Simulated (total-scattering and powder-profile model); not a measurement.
# Distances between atoms in EuCd₂As₂: the function G(r)

EuCd₂As₂ (space group P3̄m1, No. 164), with a = 4.470 Å and c = 7.278 Å (computed by DFT). G(r) = 4πr(ρ(r) − ρ₀) was simulated for X-rays from the atoms' positions and thermal motion, cut at Q = 25 Å⁻¹ as a measurement would be.

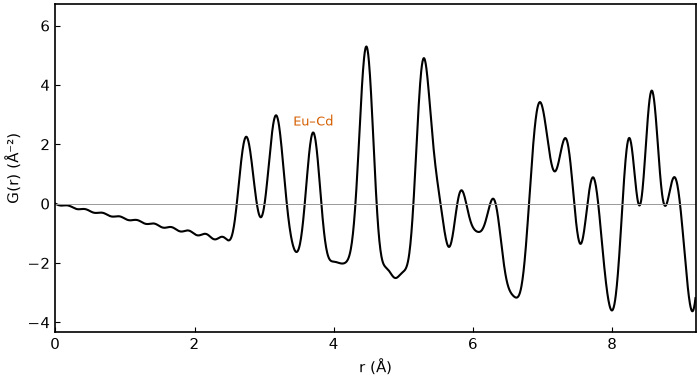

Cd–As pairs make the first peak, at 2.74 Å. In the structure Cd has four As neighbours at 2.73 to 2.84 Å. Next come Eu–As pairs at 3.13 Å and Cd–Cd pairs at 3.24 Å. With X-rays a pair counts by the product of its electrons: Eu–Eu weighs 3.6 times as much as As–As. Below the first distance there are no pairs, so G(r) falls along −4πρ₀r, here with ρ₀ = 0.040 atoms/Å³; the ripples on that line and between the peaks come from the cut at Q = 25 Å⁻¹.

| pair | distance (Å) | neighbours per first atom |
| --- | --- | --- |
| Cd–As | 2.73 to 2.84 | 4 |
| Eu–As | 3.13 | 6 |
| Cd–Cd | 3.24 | 3 |
| Eu–Cd | 3.71 | 6 |
| As–As | 4.39 to 4.53 | 12 |
| Cd–As | 4.44 | 1 |
| Cd–Cd | 4.47 | 6 |
